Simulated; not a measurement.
# Run report: Ir, single-point calculation

- system: Ir (P6₃/mmc, 2 atoms in the cell)
- method: DFT, PBE, plane waves, PAW, no spin polarisation

The structure derives from a Materials Project entry.

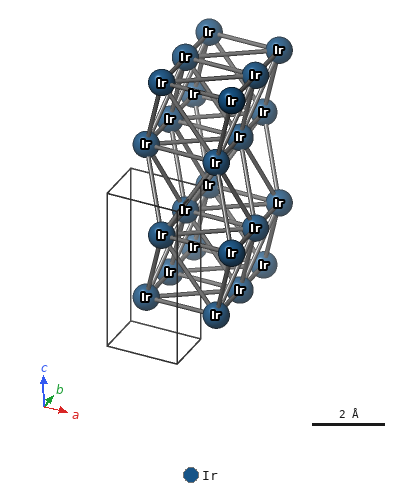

The structure as given in the input (ball-and-stick view of the cell of the calculation, repeated 2 × 3 × 2, seen slightly off an axis). Near neighbours in the crystal (not all of them lie inside the picture): Ir has 12 Ir at 2.74 to 2.75 Å.

The input
```yaml
crystal:
  lattice:
    - [2.7453405992, 1.6599e-05, 7.57216e-05]
    - [-1.3726556226, 2.3775039823, 6.7787e-06]
    - [0.0002522024, 0.0001236195, 4.462175807]
  atoms:
    - { symbol: Ir, position: [0.6666666572, 0.3333325491, 0.7500003914] }
    - { symbol: Ir, position: [0.3333333428, 0.6666674509, 0.2499996086] }
basis:
  ecutwfc: "450 eV"
kpoints:
  mp_grid: { grid: [12, 12, 8] }
hamiltonian:
  xc: pbe
scf:
  occupations: { method: gaussian, width: 0.15 }
output:
  forces: true
  eigenvalues: true
  stress: true
```

Hardware: 1 thread of Arm Neoverse V1, 24 GiB of memory available, shared host.

Launch command:
```bash
dft run input.yaml --threads 1 --pin off --max-ram 2560MiB --backend cpu --events-out ev --progress --plain --runs-dir out
```

Log
```
Warning: the atoms were moved onto the symmetric positions of the space group found under crystal.symmetry.tolerance 1.0e-5 (fractional; no operation is sought that the atoms, as they stand in a round, miss by more than twice it, and no atom is moved by as much as it), and the run uses the moved positions. Before a round's move an operation carried an atom to 4.28e-6 Å from where it should land, the largest such distance. Atom 0 (counting from 0) moved farthest, by 2.14e-6 Å; the longest move in fractions of the cell, of whichever atom, is 0.07 of the tolerance, in 1 round. To run the atoms as typed, lower crystal.symmetry.tolerance until the operations that they miss are no longer found, or set crystal.symmetry.detect: false (a key that needs symmetry detection or time reversal refuses this as the deck is read). The positions used, in the order of the run's atom list: position: [0.6666666572, 0.3333333286, 0.7500003914]; position: [0.3333333428, 0.6666666714, 0.2499996086]; The lattice was moved too: crystal.lattice misses the space group found at crystal.symmetry.tolerance 1.0e-5 in a digit that the deck types, which is why this is a warning: making the lattice exact moves one of its numbers by a whole unit of that number's last typed decimal, or more. The operation that it misses by the most changes a squared length by the fraction 5.46e-6. The run uses the lattice that is a stretch of the typed one, with no rotation, onto the one that keeps every operation to a double's rounding (on a very oblique basis the stretch itself rounds by more); the deck's lattice vector that moved farthest moved by 4.01e-6 Å. To run the lattice as typed, set crystal.symmetry.tolerance under 5.46e-6, the least fraction by which an operation that the lattice misses changes a squared length (the same key also sets how far an atom may lie from its image, so lowering it can lose operations that the atoms keep only within it), or set crystal.symmetry.detect: false, as for the atoms. crystal.lattice made exact, in Å and degrees: [[2.745338154597206, 1.801045786927632e-5, 7.448724202757609e-5], [-1.3726531780487679, 2.3775053936554604, 9.247434612640945e-6], [0.0002501959378430067, 0.00012709479903430317, 4.462175807015322]]. Pasted over the deck's crystal.lattice, beside positions in fractional coordinates, it runs the same cell (given as lengths and angles, that cell in the form's own orientation, a rigid turn of the misfit's size from the one run here, for which a checkpoint.post_process_only pass over this run's state can be refused: where this run relaxes nothing, give such a pass this deck's own crystal.lattice, as typed; behind a relaxation, as crystal.lattice, the state's own cell, identity.cell in its checkpoint.json), and a matrix so pasted ends this notice, except on a very skew basis of the lattice, where the rounding of the pasted numbers themselves can read as a misfit: the cell is then moved again, and that move is told again. The lattice as run is in this notice's lattice.as_run_ang field (Run.prep()["deck_notices"] in Python, the deck_notice line of an events file, deck_notices of dft run --dry-run=json, or deck_notices in record.json in the deck's checkpoint.write directory).
Warning: 2 symmetry operations that the atoms keep within the bar at which the run's group was sought (crystal.symmetry.tolerance 1.0e-5, or twice it) were not taken beside the 4 unitary ones that the detection took (of a slab, those that keep its plane). If the more symmetric cell is meant, write the vectors of crystal.lattice to more decimals, or, with the positions in fractional coordinates, give it by lengths and angles (which lays the cell in the standard orientation, to which the deck's other Cartesian keys then refer), with the lengths that are meant to be equal typed equal, the angles likewise, and each angle that the symmetry fixes typed at its exact value (of a frozen-density pass: in the run whose state it reads). The detection then takes those 2 too, where the atoms keep them as a group. The lattice (crystal.lattice as typed, or as saved on a frozen-density pass laid at its state's geometry) misses each of them by more than the tolerance, the farthest off changing a squared length by the fraction 9.6e-5. The run does not impose them: its cell is that one, or, where this deck is also told that its lattice was moved onto its group, that cell laid onto the operations that were taken. If the cell is strained on purpose, what lies past the tolerance is rightly left out.
Engine: dft, aarch64-unknown-linux-gnu
Pseudopotentials: kind: paw
Pseudopotential: Ir, paw, valence charge 17, recommended cutoff 420 eV (normal), Ir.paw
Functional definition: PBE
  parameter kappa = 0.804
  parameter beta = 0.06672455060314922
  exchange = pbe_x(kappa = kappa, mu = beta*pi^2/3)
  correlation = pbe_c(beta = beta)
Crystal: 2 atoms, lattice volume = 29.125 Å³
Basis set: ecut = 450 eV, 623 PW (Γ), exchange–correlation on 40×40×64 points (8 copies of the dense FFT grid, shifted against one another)
Bands: 21, of which v1, the nominal top of the filled ones, is band 17 counted from 1 (16 counted from 0)
Symmetry: 4 space group operations
Space group: C2/m (ITA 12), of the structure as read, at distance tolerance 3.1e-5 Å
k-points: 320 of 1152
Non-local potential: Ir, projectors of the file, l = 0: 3, l = 1: 2, l = 2: 2, l = 3: 1
PAW form: soft (Blöchl's): semilocal exchange-correlation on the pseudo side does not see the compensation charge
PAW one-centre angular grid: Ir, 590 points (default); XC on 64 Gauss nodes
Initial density: superposition of atomic densities (neutral atoms: chi_scale 0, normalization atom), corrected by the library's trained network
Initial wavefunctions: pseudopotential atomic-orbital guess
Functional: x = pbe(κ = 0.804, μ = 0.2195149727645171), c = pbe(β = 0.06672455060314922)
SCF iter   1: F=—  HF=-23870.490447 eV  |F-HF|=—  |Δ(HF+E_count)|=         —  Δρ=8.40e-3  dr2=6.38e-3  ethr=1.77e-3  ⟨swp⟩=4.5  Hψ=25129  notcnv=0
preconditioner: auto → none  [metal: Δε(μ)=0.015 eV  Ē_g=7.797 eV  σ=0.150 eV  W_gap=0.06  n_scr=8 (ndim 8)  ℏωp=29.2 eV  f_vac=0.000  D(μ)=2.29/eV (n_scr^D=22)  sad-step TF]
SCF iter   2: F=—  HF=-23870.494419 eV  |F-HF|=—  |Δ(HF+E_count)|=   3.97e-3  Δρ=4.92e-3  dr2=2.27e-3  ethr=1.88e-5  ⟨swp⟩=2.1  Hψ=11368  notcnv=0
SCF iter   3: F=—  HF=-23870.496059 eV  |F-HF|=—  |Δ(HF+E_count)|=   1.64e-3  Δρ=2.63e-4  dr2=7.09e-6  ethr=6.68e-6  ⟨swp⟩=2.0  Hψ=9611  notcnv=0
SCF iter   4: F=—  HF=-23870.496057 eV  |F-HF|=—  |Δ(HF+E_count)|=   1.71e-6  Δρ=4.69e-5  dr2=3.43e-7  ethr=2.08e-8  ⟨swp⟩=2.0  Hψ=9767  notcnv=0
iter 5 did not close the SCF: its close was put off for the readings that it lacked (scf_convergence_deferred on its scf_iter line)
SCF iter   5: F=-23870.496057 eV  HF=-23870.496057 eV  |F-HF|=1.20e-8  |Δ(HF+E_count)|=   1.03e-8  Δρ=9.81e-6  dr2=1.85e-8  ethr=1.01e-9  ⟨swp⟩=2.0  Hψ=10902  notcnv=0
SCF iter   6: F=-23870.496057 eV  HF=-23870.496057 eV  |F-HF|=6.19e-9  |Δ(HF+E_count)|=   3.17e-9  Δρ=3.07e-6  dr2=7.04e-9  ethr=5.45e-11  ⟨swp⟩=2.1  Hψ=22965  notcnv=0
SCF 1 converged in 6 iterations: F = -23870.496057 eV  dr2 = 7.04e-9
  greatest PAW one-centre occupation: 1.000 electrons in one spin orbital (limit 2), on the Ir atom at site 1 (counted from 0), in its partial waves of l = 0
SCF converged after 6 iterations
Free energy (F): -23870.496057 eV
Harris-Foulkes:  -23870.496057 eV  (|F-HF|=6.19e-9)
Internal energy: -23870.470255 eV  (E = F + TS)
E sigma→0 (E₀):  -23870.483156 eV
Entropy (-TS):   -0.025802 eV (-12.901 meV/atom)
Fermi energy:    25.022286 eV
--- Per-component energies (eV) ---
  E_band       = -191.193476
  E_kinetic    = 1244.865111
  E_local      = -2194.870573  (includes V_loc(G=0)·N_el)
  E_nonlocal   = 145.087790
  E_hartree    = 838.467258
  E_xc         = -535.541089
  E_vxc        = -599.663527  (∫ρ·V_xc dr)
  E_paw        = -18446.671988  (= ΣΔE_a)
  E_vpaw       = -463.547053  (= ΣTr[D̂ρ^β])
  E_aug_tail   = 0.000100  (compensation charges beyond the density's cutoff)
  E_ewald      = -4921.806863
  E_smearing   = -0.025802  (= −TS)
  E_closure    = 0.000000  (closes the sum)
  Σ components = -23870.496057   (vs F -23870.496057, Δ=0.00e0)
--- Forces (eV/Å), atoms counted from 1 ---
  atom   1  Ir     0.00002676     0.00001545    -0.00011405
  atom   2  Ir    -0.00002676    -0.00001545     0.00011405
  max |Σ_I F_I| component: 0.00e0 eV/Å
--- Stress (GPa, compression-positive) ---
       -0.003846      -0.002821      -0.007611
       -0.002821      -0.000588      -0.004394
       -0.007611      -0.004394      -0.013063
  P = ⅓ Tr σ = -0.0058 GPa (-0.058 kbar)
--- Band table (eV; the first three rows and the last of 320) ---
  k-point 0: bands = ["-67.8673", "-67.8084", "-25.1053", "-24.4804", "-24.4804", "-24.3845", "-24.3766", "-24.3766", "14.0814", "17.1130", "21.2080", "21.3265", "21.3268", "21.9518", "21.9520", "22.7479", "22.7480", "24.2308", "25.2854", "25.2855", "31.8140"]
  k-point 1: bands = ["-67.8651", "-67.8107", "-25.0789", "-24.4765", "-24.4765", "-24.4131", "-24.3806", "-24.3806", "14.2526", "17.1195", "21.1299", "21.2534", "21.2537", "21.8654", "21.8657", "22.9526", "22.9527", "23.6003", "25.2786", "25.2786", "32.7006"]
  k-point 2: bands = ["-67.8587", "-67.8171", "-25.0032", "-24.4937", "-24.4653", "-24.4653", "-24.3919", "-24.3919", "14.7438", "17.0876", "20.9334", "21.1452", "21.1455", "21.6526", "21.6528", "22.3407", "23.4353", "23.4354", "25.2063", "25.2063", "34.7512"]
  k-point 319: bands = ["-67.8005", "-67.8004", "-25.0597", "-25.0595", "-24.5766", "-24.5765", "-24.5594", "-24.5594", "17.4716", "17.4718", "19.2491", "19.2493", "22.9749", "22.9753", "24.0904", "24.0909", "25.9547", "25.9551", "26.9926", "26.9930", "32.4471"]
```

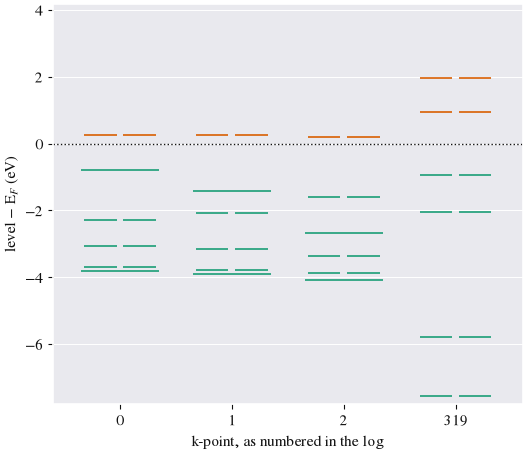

Kohn–Sham levels near the Fermi level (dotted) at the few k-points that the log prints; levels within 0.02 eV of each other stand side by side. The system is metallic on the full mesh.

Key numbers

| quantity | value |
| --- | --- |
| outcome | converged |
| space group (tolerance 0.01 Å) | P6₃/mmc (194) |
| electrons treated | 34 |
| free energy | −23870.4961 eV |
| Fermi energy | 25.022 eV |
| gap on the k-point mesh | none (metallic) |
| pressure | −0.01 GPa |
| largest force (length of the vector) | under 0.001 eV/Å |
| wall time | 9.2 s |
| peak memory | 0.42 GiB |

Notes

Settings chosen away from the usual ones: basis.ecutwfc set to 450 eV (from 420). The program warns: near-symmetries of the structure were not used; the structure was made exactly symmetric. Spin–orbit coupling is left out, which matters for Ir.
